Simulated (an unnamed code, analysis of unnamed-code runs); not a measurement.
# TaAlO4 (C2/m), V_O hop (2.5 Å): attempt frequency at charge +1, part 2 of 2

Aim: the prefactor of a hop in TaAlO4 (C2/m) (V_O hop (2.5 Å), charge +1) from the modes of the moving atom at the start and at the top of a path found beforehand. Model: a cell of 48 host atoms with 1 O taken out.

unnamed code; plane-wave PAW DFT, LDA; finite-difference force constants of the moving atom alone.

So far. Step 2 (Vibrations of the moving atom at the start point): The three modes are 351, 454 and 708 cm⁻¹: all real, a minimum for this atom with the others held.

## (3) Vibrations of the moving atom at the top of the path

The same at the top, where the mode along the path should be imaginary.

The input, qp1_M1.top.modes/input.yaml:

```yaml
crystal:
  lattice:
    - [-1.95138911, 3.74990733, 6.0985647]
    - [10.10038375, 0.0, 6.1005977]
    - [12.05177286, 3.74990733, 0.00203299]
  atoms:
    - { symbol: Ta, position: [0.06295056, 0.17368049, 0.43466522] }
    - { symbol: Ta, position: [0.07460487, 0.14675546, 0.94930553] }
    - { symbol: Ta, position: [0.55649866, 0.68454711, 0.41339209] }
[... 6 atom lines left out ...]
    - { symbol: Al, position: [0.30403079, 0.48991131, 0.70332975] }
[... 5 atom lines left out ...]
    - { symbol: Al, position: [0.72332804, 0.48107163, 0.83637466] }
    - { symbol: O, position: [0.28500059, 0.92743354, 0.22616568] }
[... 2 atom lines left out ...]
    - { symbol: O, position: [0.64543426, 0.55202128, 0.64833074] }
[... 5 atom lines left out ...]
    - { symbol: O, position: [0.39596967, 0.47143181, 0.58830992] }
[... 5 atom lines left out ...]
    - { symbol: O, position: [0.59481927, 0.5313789, 0.91127455] }
[... 3 atom lines left out ...]
    - { symbol: O, position: [0.82767792, 0.66152769, 0.71644468] }
[... 2 atom lines left out ...]
    - { symbol: O, position: [0.70517593, 0.82766491, 0.29946103] }
[... 4 atom lines left out ...]
    - { symbol: O, position: [0.55000895, 0.29358964, 0.94158012] }
[... 1 atom line left out ...]
    - { symbol: O, position: [0.93528472, 0.20319767, 0.05604566] }
    - { symbol: O, position: [0.93888537, 0.20256768, 0.55919126] }
  symmetry: { detect: false }
total_charge: 1
basis:
  ecutwfc: 420
  xc_grid: 2
hamiltonian:
  xc: lda
kpoints:
  mp_grid: { grid: [1, 1, 1] }
magnetization:
  spin_polarized: true
  initial_magnetization: 1
  spin_locking: { lock_magnetization: hard }
scf:
  occupations: { method: fixed }
  max_iter: 80
phonons:
  supercell: [1, 1, 1]
  displaced_sites: [19]
  amplitude: 0.02
```

Launch:

```sh
$ dft run input.yaml --threads 4 --pin off --max-ram 7536MiB --backend cpu --events-out ev --progress --plain --runs-dir out
```

Numbers of over 12 decimals in the logs are rounded to 6 here.

Output:

```text
[...]
Crystal: 47 atoms, lattice volume = 551.255 Å³
Basis set: ecut = 420 eV, 10815 PW (Γ), exchange–correlation on 100×160×180 points (8 copies of the dense FFT grid, shifted against one another)
Bands: 204, of which v1, the nominal top of the filled ones, is band 157 counted from 1 (156 counted from 0)
Symmetry: 1 space group operations
k-points: 1
[...]
Starting moments: Σ|m| = 1 μB on 47 of 47 sites
[...]
SCF 1 converged in 13 iterations: F = -98846.181885 eV  dr2 = 9.93e-8
[...]
SCF iter   5: F=-98846.181885 eV  HF=-98846.181885 eV  |F-HF|=8.73e-11  |Δ(HF+E_count)|=  4.07e-10  Δρ=1.14e-7 (↑1.14e-7 ↓1.12e-7)  dr2=2.72e-10  dr2_m=1.58e-12  M=1.000 μB ∫|m|=1.074 μB  ethr=1.00e-12  ⟨swp⟩=12.0  Hψ=2003  notcnv=0
SCF 2 converged in 5 iterations: F = -98846.181885 eV  dr2 = 2.72e-10
[...]
SCF iter  11: F=-98846.175824 eV  HF=-98846.175824 eV  |F-HF|=2.91e-11  |Δ(HF+E_count)|=    0.00e0  Δρ=5.22e-8 (↑5.22e-8 ↓5.10e-8)  dr2=5.56e-11  dr2_m=5.43e-14  M=1.000 μB ∫|m|=1.074 μB  ethr=1.00e-12  ⟨swp⟩=4.0  Hψ=1147  notcnv=0
SCF 3 converged in 11 iterations: F = -98846.175824 eV  dr2 = 5.56e-11
[...]
SCF iter   7: F=-98846.175129 eV  HF=-98846.175129 eV  |F-HF|=7.28e-11  |Δ(HF+E_count)|=  5.82e-11  Δρ=4.51e-8 (↑4.49e-8 ↓4.51e-8)  dr2=4.67e-11  dr2_m=2.59e-13  M=1.000 μB ∫|m|=1.074 μB  ethr=1.00e-12  ⟨swp⟩=4.0  Hψ=1162  notcnv=0
SCF 4 converged in 7 iterations: F = -98846.175129 eV  dr2 = 4.67e-11
[...]
SCF iter  11: F=-98846.177843 eV  HF=-98846.177843 eV  |F-HF|=5.82e-11  |Δ(HF+E_count)|=  4.37e-11  Δρ=3.52e-8 (↑3.52e-8 ↓3.44e-8)  dr2=3.12e-11  dr2_m=1.76e-13  M=1.000 μB ∫|m|=1.075 μB  ethr=1.00e-12  ⟨swp⟩=3.0  Hψ=1190  notcnv=0
SCF 5 converged in 11 iterations: F = -98846.177843 eV  dr2 = 3.12e-11
[...]
SCF iter   7: F=-98846.177093 eV  HF=-98846.177093 eV  |F-HF|=2.91e-11  |Δ(HF+E_count)|=    0.00e0  Δρ=3.73e-8 (↑3.73e-8 ↓3.60e-8)  dr2=3.03e-11  dr2_m=2.45e-13  M=1.000 μB ∫|m|=1.074 μB  ethr=1.00e-12  ⟨swp⟩=3.0  Hψ=1221  notcnv=0
SCF 6 converged in 7 iterations: F = -98846.177093 eV  dr2 = 3.03e-11
[...]
SCF iter  10: F=-98846.179890 eV  HF=-98846.179890 eV  |F-HF|=4.37e-11  |Δ(HF+E_count)|=    0.00e0  Δρ=3.35e-8 (↑3.35e-8 ↓3.30e-8)  dr2=3.09e-11  dr2_m=2.97e-14  M=1.000 μB ∫|m|=1.074 μB  ethr=1.00e-12  ⟨swp⟩=3.5  Hψ=979  notcnv=0
SCF 7 converged in 10 iterations: F = -98846.179890 eV  dr2 = 3.09e-11
[...]
SCF iter   6: F=-98846.181076 eV  HF=-98846.181076 eV  |F-HF|=1.46e-11  |Δ(HF+E_count)|=  1.31e-10  Δρ=5.28e-8 (↑5.28e-8 ↓5.17e-8)  dr2=4.89e-11  dr2_m=4.72e-13  M=1.000 μB ∫|m|=1.074 μB  ethr=1.00e-12  ⟨swp⟩=2.0  Hψ=1286  notcnv=0
SCF 8 converged in 6 iterations: F = -98846.181076 eV  dr2 = 4.89e-11
SCF converged after 5 iterations
Magnetization: 1.0000 μB (157.0000 up, 156.0000 down)
Absolute magnetization: 1.0772 μB (∫|ρ↑−ρ↓|, with the PAW one-centre terms)
[...]
Per-site moments (μB) at R_I (Å): [(0.000172965, 0.739120), (0.182748, 0.742748), (0.0099841, 0.741502), [... 44 left out ...]
Free energy (F): -98846.181885 eV
[...]
Internal energy: -98846.181885 eV  (E = F + TS)
E sigma→0 (E₀):  -98846.181885 eV
Fermi energy:    9.831405 (↑ 9.831405, ↓ 6.544275) eV
[...]
--- Forces (eV/Å), atoms counted from 1 ---
  atom   1  Ta    -0.00291776     0.00430753    -0.00061508
  atom   2  Ta     0.00558124     0.00735265    -0.00780550
  atom   3  Ta     0.01481881    -0.00644170     0.00629658
  [... 6 atoms left out ...]
  atom  10  Al    -0.01408348     0.00842491     0.01600053
  [... 5 atoms left out ...]
  atom  16  Al     0.02201183     0.02464046     0.02004654
  atom  17  O     -0.02276526    -0.01334109     0.00770898
  [... 2 atoms left out ...]
  atom  20  O      0.01763269     0.01680912    -0.03025568
  [... 5 atoms left out ...]
  atom  26  O      0.00052977    -0.00594423    -0.01024419
  [... 9 atoms left out ...]
  atom  36  O      0.00142942    -0.01782647    -0.01768855
  [... 2 atoms left out ...]
  atom  39  O     -0.00171612     0.01438760     0.01363603
  [... 4 atoms left out ...]
  atom  44  O      0.00969445     0.00386486    -0.00365636
  [... 1 atom left out ...]
  atom  46  O     -0.01962582    -0.01389900     0.01280476
  [... 1 atom left out ...]
  max |Σ_I F_I| component: 2.56e-6 eV/Å
--- Band table (eV) ---
[...]
transpose residual: 6.7e-3 eV/Å²
[...]
frequencies among the named sites at Γ of the cell (cm⁻¹): -176.89 339.73 977.25
  unstable modes among the named sites: 1
  frequencies as built, with no sum rule (cm⁻¹): -176.89 339.73 977.25
  zero-point energy: 0.081642 eV/cell   skipped modes (ω ≤ 0): 1, of them read as no rigid motion or as one in doubt: 1 (1.000e0 modes/cell left out, lowest -176.89 cm⁻¹)
[...]
```

Wall time 42 s (4 threads of Arm Neoverse V2, shared host); peak memory 1 GiB.

This step gave:

- free energy: -98846.1819 eV
- total moment: 1 μB
- integral of the absolute spin density: 1.077 μB
- spin contamination: 0.001502
- frequencies of moving atom: -176.9, 339.7, 977.2 cm⁻¹ (negative: imaginary)

The three modes are 177i, 340 and 977 cm⁻¹: one imaginary, a saddle of first order for this atom with the others held.

## (4) Attempt frequency and hop rate

Analysis of the runs above: harmonic transition-state theory from the moving atom's modes alone (Vineyard), LDA.

It gives:

```yaml
attempt_frequency: 10.18 THz
```

Hop rate against temperature:

```csv
temperature (K),hop rate (1/s)
200,5.7e-30
300,6.9e-16
400,7.6e-9
600,0.0841
800,279
1000,36127
```

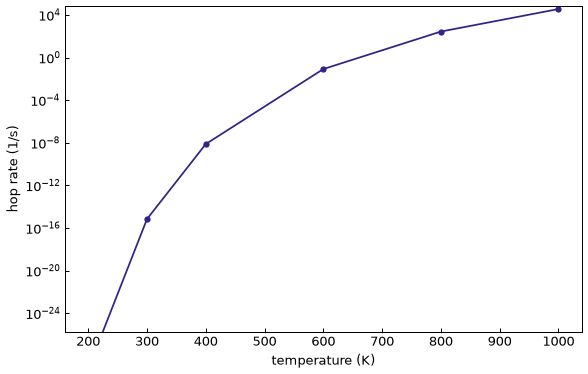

Hop rate, plotted against temperature.

## (5) Outcome

```yaml
attempt_frequency_attempt_frequency_and_hop_rate: 10.2 THz
```

**Reading.** The attempt frequency, the product of the three frequencies at the start over that of the two real ones at the top (Vineyard), is 10.2 THz. With the barrier of 1.68 eV it gives 8.4e-02 hops a second at 600 K along this one path; equivalent neighbouring sites multiply that. The host's atoms were held, though they move along the path too, so the prefactor is rough. What this leaves open: sampling at the zone centre alone can move energies of charged and open-shell states by tenths of an eV or more in cells of this size; periodic copies of the defect are only 7.4 Å apart; LDA makes the gap too small and tends to spread out bound carriers; spin–orbit coupling, which can matter with heavy atoms, is left out.

[Logs are printed without paths, hosts, clocks, repeated set-up lines and the standing remarks that a program may print on its own settings, such as how far it seeks lower states.]

[Hosts, paths, dates, database ids (printed as entryN), source tags and the programs' standing remarks are cut or masked in the printed files.]
